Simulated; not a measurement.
# ZrO₂: infrared lines

ZrO₂, tetragonal, space group P4₂/nmc (No. 137), with a = 3.557 Å and c = 5.111 Å. Zone-centre modes computed with LDA by linear response (a plane-wave cutoff of 420 eV and 6 × 6 × 4 k-points), at the computed lattice constants. Each line is drawn with a width of 6 cm⁻¹, chosen for the plot; the lines are those of transverse modes, and the longitudinal ones of polar modes lie higher.

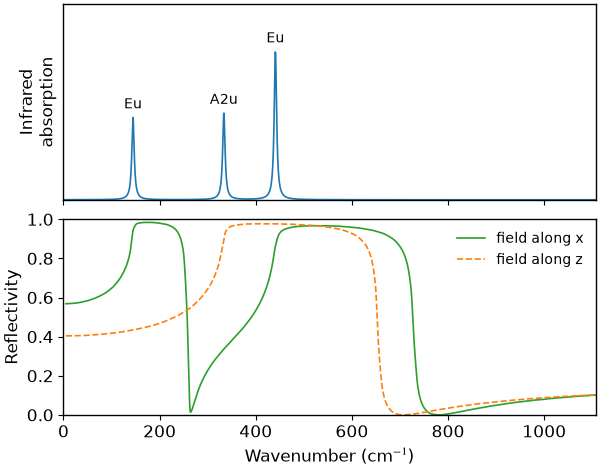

## Read from the plot

1. At which wavenumber is the strongest infrared line?
2. How many lines does the infrared spectrum show, counting those above 3 % of the strongest?

## Answers

1. 440.9 cm⁻¹.
2. Three, although there are 15 optical modes at the zone centre.

With the field along x more than 80 % of the light is reflected from about 135 to 250 cm⁻¹ and from about 435 to 710 cm⁻¹: reststrahlen bands. The reflectivity treats each mode as an oscillator whose damping is assumed to be 2 % of its frequency.

Pure ZrO₂ takes this form only at high temperature.

Run time: 27 s on 4 threads of Intel Xeon Platinum 8488C (Sapphire Rapids), shared host (DFPT phonons, LDA, ZrO2, 6 atoms, k-mesh 6×6×4, cutoff 420 eV).
